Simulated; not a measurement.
# MgO (Periclase, Fm-3m): optical mode 2 T1u, doublet against strain, fitted and tested on a withheld row

The database entry behind the starting cell differs from later determinations by our own check (about 0.1 % long), so it need not match the best structure at ambient conditions.

System: MgO (Periclase, Fm-3m), 1 O and 1 Mg in the cell. From the study “MgO (Periclase, Fm-3m): modes against biaxial strain in the (111) plane”.

Method: DFT LDA, scalar-relativistic, plane waves, PAW; PAW set soft_1. Settings shared by all rows: cutoff 420 eV. These are harmonic frequencies at zero temperature: anharmonic shifts, linewidths and thermal expansion are left out. The PAW files were made for PBE; the program adapts parts of them to the functional of the run, but their partial waves stay those of PBE, an approximation that was not tested in this session. Only the zone centre was solved, so an instability at another wavevector cannot show here.

Without the LO-TO term; optical modes are counted from below at rest and tracked from member to member by their patterns, and modes that stay within 0.3 cm⁻¹ of each other stand once; labels, where given, are those at rest; the edges not held and the atoms are relaxed in each cell.

Results; the value marked ? is withheld:

| strain (%) | optical mode 2 T1u, doublet (cm⁻¹) |
| --- | --- |
| -4 | 464.8 |
| -3 | 450.8 |
| -2 | 436.5 |
| -1 | ? |
| 0 | 407.1 |
| 1 | 392.0 |
| 2 | 376.7 |
| 3 | 361.1 |
| 4 | 345.3 |

Q: Choose a law, fit it, and give the withheld optical mode 2 T1u, doublet (strain = -1 %).

**Law.** A mode that keeps its pattern shifts smoothly with strain, linearly at first; a cubic holds the slope and its change. In symbols, ω = c0 + c1 x + c2 x² + c3 x³, x in %, with optical mode 2 T1u, doublet in cm⁻¹.

**Fit.** Least squares on 8 rows gives c0 = 407.102, c1 = -14.961, c2 = -0.1281 and c3 = 0.0014318.

| strain (%) | computed | fit | computed − fit |
| --- | --- | --- | --- |
| -4 | 464.8 | 464.80 | 0.00 |
| -3 | 450.8 | 450.79 | 0.01 |
| -2 | 436.5 | 436.50 | 0.00 |
| 0 | 407.1 | 407.10 | 0.00 |
| 1 | 392.0 | 392.01 | -0.01 |
| 2 | 376.7 | 376.68 | 0.02 |
| 3 | 361.1 | 361.10 | 0.00 |
| 4 | 345.3 | 345.30 | 0.00 |

At zero strain the mode shifts by -15 cm⁻¹, or -3.68 %, for each percent of strain.

**Prediction.** At strain = -1 % the law predicts 421.93 cm⁻¹. The computed value is 421.9 cm⁻¹, within one unit of its last digit of the prediction. The row lies between fitted rows, so this is an interpolation. The miss is of the size of the rounding of the printed values.

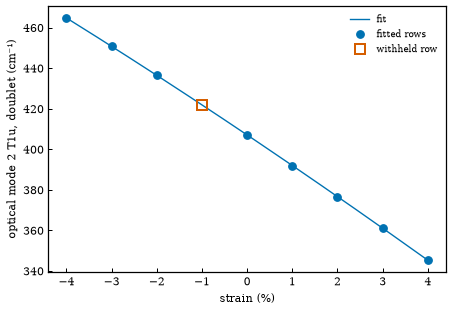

The rows, the fitted law and the withheld row.

Measured cost of this study's runs, whether or not they are used above (LDA, MgO, 2 atoms, cutoff 420 eV), all on 4 threads of Arm Neoverse V2, shared host:

| run | k-mesh | runs | wall time |
| --- | --- | --- | --- |
| cell relaxation | 10×10×10 | 1 | 1.8 s |
| cell relaxation | 12×12×12 | 9 | 0.64 to 3.6 s each |
| DFPT phonons | 12×12×12 | 9 | 3.4 to 8.6 s each |

[Hosts, paths, dates, database ids (printed as entryN), source tags and the programs' standing remarks are cut or masked in the printed files.]
